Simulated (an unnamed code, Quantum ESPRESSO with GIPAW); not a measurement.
**Shieldings and field gradients in ScF3**

Aim: the magnetic shielding tensor of every site in ScF3 and the field gradients at its nuclei.

**The experiment.** The 19F shift is -36 ppm against CFCl3, in “NMR parameters in alkali, alkaline earth and rare earth fluorides from first principle calculations” (2011; arXiv:1105.1645).

Program: Quantum ESPRESSO with GIPAW 8.0dev (patched build). Level of theory: DFT, PBE, plane-wave PAW (pslibrary 1.0.0 recipes), scalar-relativistic, GIPAW; a patched development version of the program. Results are calculated unless marked as measured.

Report form: the programs' logs are mostly left out.

## (1) The structure

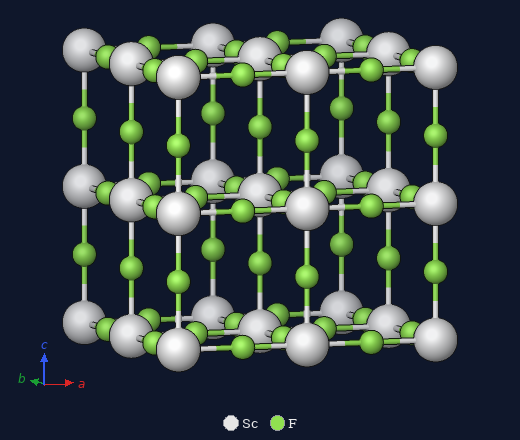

The cell as given, slightly off an axis (scandium white, fluorine green). 2×2×2 cells are drawn. Some periodic images of atoms are drawn too.

The cell is an entry of the Crystallography Open Database.

## (2) Ground state

The shielding is a linear response of the occupied states, which this run provides. It is converged far beyond what an energy needs, since the response uses the wavefunctions themselves. No empty states are asked for: the response is solved without them. The mesh has a spacing of 0.40 Å⁻¹ at most. The PAW files were made with ld1.x from the pslibrary 1.0.0 recipes, with GIPAW reconstruction switched on.

Input file scf.in:

```
&control
  calculation = 'scf'
  prefix = 'x'
  outdir = './tmp/'
  pseudo_dir = './'
/
&system
  ibrav = 0
  nat = 4
  ntyp = 2
  ecutwfc = 60
  ecutrho = 410
  nbnd = 16
/
&electrons
  conv_thr = 1.0d-10
  mixing_beta = 0.7
  electron_maxstep = 100
/
ATOMIC_SPECIES
  Sc 44.956 Sc.pbe-spn-kjpaw_psl.1.0.0-gipaw.UPF
  F 18.998 F.pbe-n-kjpaw_psl.1.0.0-gipaw.UPF
CELL_PARAMETERS angstrom
  4.01245000 0.00000000 0.00000000
  0.00000000 4.01245000 0.00000000
  0.00000000 0.00000000 4.01245000
ATOMIC_POSITIONS crystal
  Sc 0.00000000 0.00000000 0.00000000
  F 0.00000000 0.00000000 0.50000000
  F 0.00000000 0.50000000 0.00000000
  F 0.50000000 0.00000000 0.00000000
K_POINTS automatic
  4 4 4 1 1 1
```

The run is started by

```
mpirun -np 2 pw.x -nk 2 -in scf.in > scf.out
```

Wall time 66 s (2 MPI ranks of Arm Neoverse N1, shared host); peak memory 0.35 GiB.

It converged in 32 cycles to an estimated accuracy of 4e-11 Ry, on 4 irreducible k-points.

## (3) GIPAW: job nmr

The job finds the current that a weak uniform field induces (applied as a long wave, q_gipaw) and the field that this current makes at each nucleus. On atoms with p or d valence electrons much of the paramagnetic part arises close to the nucleus, where the PAW partial waves rebuild the true states. pawproj makes the reconstruction use the PAW data sets' own projectors.

Input file nmr.in:

```
&inputgipaw
  job = 'nmr'
  prefix = 'x'
  tmp_dir = './tmp/'
  restart_mode = 'from_scratch'
  verbosity = 'low'
  q_gipaw = 0.01
  spline_ps = .true.
  conv_threshold = 1.0d-14
  use_nmr_macroscopic_shape = .false.
  pawproj(1) = .true.
  pawproj(2) = .true.
/
```

The run is started by

```
mpirun -np 2 gipaw.x -in nmr.in > nmr.out
```

Wall time 3.5 min (2 MPI ranks); peak memory 0.27 GiB; 5 min of CPU time.

The f-sum rule is met to 0.0091 of 30.1 (0.03 %). Converged shieldings require that this miss be small, but a small miss does not prove them.

From the symmetric part of each tensor, with principal values σ11 ≤ σ22 ≤ σ33: σ_iso is their mean, the span is σ33 − σ11 and the skew 3(σ_iso − σ22)/span. (gipaw.x prints an anisotropy in another convention.)

```
site  atom no.  atoms in cell  σ_iso (ppm)  span (ppm)  skew
  Sc         1              1          850           0     -
   F         2              3         91.0       452.5  1.00
```

The macroscopic shape term is switched off. For a spherical sample the valence susceptibility of this run would add about 5 ppm to every site, a rough estimate, since the susceptibility converges slowly and lacks part of the PAW terms. Differences within the crystal don't depend on it, but shieldings of different compounds can't be compared to better than a few ppm without it.

Sc sits on cubic site symmetry, where the tensor must be isotropic. An axis of order three or more runs through F, so two principal values coincide and the skew is ±1. In this run the largest span is that of F (site symmetry 4/mmm), with principal values -59.8, -59.8 and 392.7 ppm.

The quadrupolar nuclei (45Sc) sit on sites where the field gradient vanishes by symmetry, so they have no quadrupolar coupling.

## (4) Sites, surroundings and shifts

Covalently bonded atoms count as neighbours within 1.18 times the sum of their radii. Otherwise a cation's neighbours lie within 1.2 times its shortest bond (1.3 for large cations, each anion's radius taken off where they differ), and an anion's are the cations that count it.

```
site  atom no.  atoms in cell  surroundings  bonds (Å)  σ_iso (ppm)
  Sc         1              1          ScF6      2.006          850
   F         2              3  bound to Sc2      2.006         91.0
```

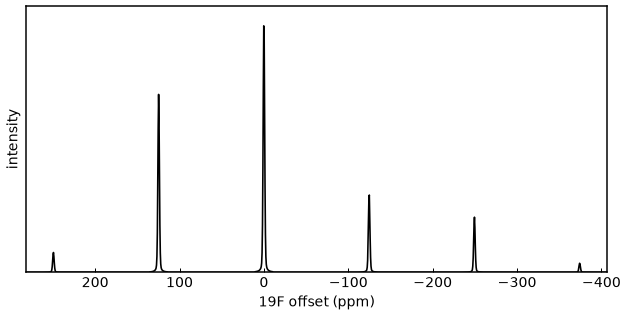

Simulated spectrum: 19F MAS at 100 kHz, 20 T (801.6 MHz), lines broadened by 2 ppm; the axis counts ppm from the isotropic position of F, as −Δσ; rigid lattice, with dipolar and J couplings left out. Lines over 1.5 % of the strongest (ppm: area): 249.5: 0.08, 124.8: 0.69, 0.0: 1.00, -124.8: 0.31, -249.5: 0.21, -374.3: 0.04. Spinning sidebands lie 124.8 ppm apart.

## (5) Other settings and structures

Each row names what was changed: another mesh tests the sampling of the zone; another cell volume at fixed fractional coordinates shows the pull of bond length; another cutoff tests the basis.

Changes of σ_iso (ppm) against the run above (PBE, cutoffs 60 and 410 Ry, mesh 4×4×4, 6.7 min). Times are CPU times of pw.x and gipaw.x together, on 2 MPI ranks of Arm Neoverse N1, shared host; on a shared host they are rough. A run is marked as doubtful where the f-sum miss passes 0.015 electrons, or that much for each three atoms in larger cells (with Tl, Pb, Hg, Bi or Sn a third of that, or a mesh spacing over 0.26 Å⁻¹), or where the susceptibility is unphysically large.

```
                           run  CPU time  f-sum miss     Sc      F
                    mesh 5×5×5    14 min      0.0074   +2.1   +0.8
           mesh 2×2×2 (marked)   3.7 min        0.61  -62.7  -34.4
                volume × 1.040   5.7 min      0.0078   +5.3   -4.2
cutoffs 45 and 410 Ry (marked)   4.3 min       0.023   -0.3   -1.4
```

The largest move is -62.7 ppm, on Sc, from mesh 2×2×2.

## (6) Comparison with the measured values

Without a fitted line the measured shift still tests the calculation: for an exact theory σ + δ is one number for all compounds of a nucleus, up to the shape term, which is left out of σ and differs by some ppm between compounds.

```
nucleus, site  σ_iso (ppm)  measured δ (ppm)  σ + δ (ppm)  σ + δ of other compounds, same level
       19F, F         91.0               -36         55.0                            CaF2 104.0
```

## (7) Summary of results

```yaml
19f_shielding_without_shape_term: 91.0 ppm
45sc_shielding_without_shape_term: 850 ppm
```

**Reading.** 19F has one site (bound to Sc2), with isotropic shielding 91.0 ppm (shape term left out). A shift needs a reference, δ = σ_ref − σ, fixed on measured compounds; for 19F of this kind at this level too few were at hand, or they scattered too widely about a line, so none is given. For 19F, σ + δ is 55.0 ppm here and 104.0 ppm in CaF2: with that reference and slope one the shift would be off by +49.0 ppm. Going to mesh 5×5×5 changes no isotropic shielding by more than 2.1 ppm, a first measure of the error left in that respect. A higher cutoff was not carried through on these files. Semilocal functionals place the empty 3d states of Sc too low, which is known to deshield neighbouring F too much. This build of gipaw.x prints that it is not audited and that its numbers are no references by themselves. It also reports spline_ps as false although the input sets it; why was not traced.

[Logs are printed without paths, hosts, clocks, repeated set-up lines and the standing remarks that a program may print on its own settings, such as how far it seeks lower states.]

[Hosts, paths, dates, database ids (printed as entryN), source tags and the programs' standing remarks are cut or masked in the printed files.]

[Where no reference line passes its bar on scatter, no shift is given, so a measured shift of this compound may stand uncompared.]
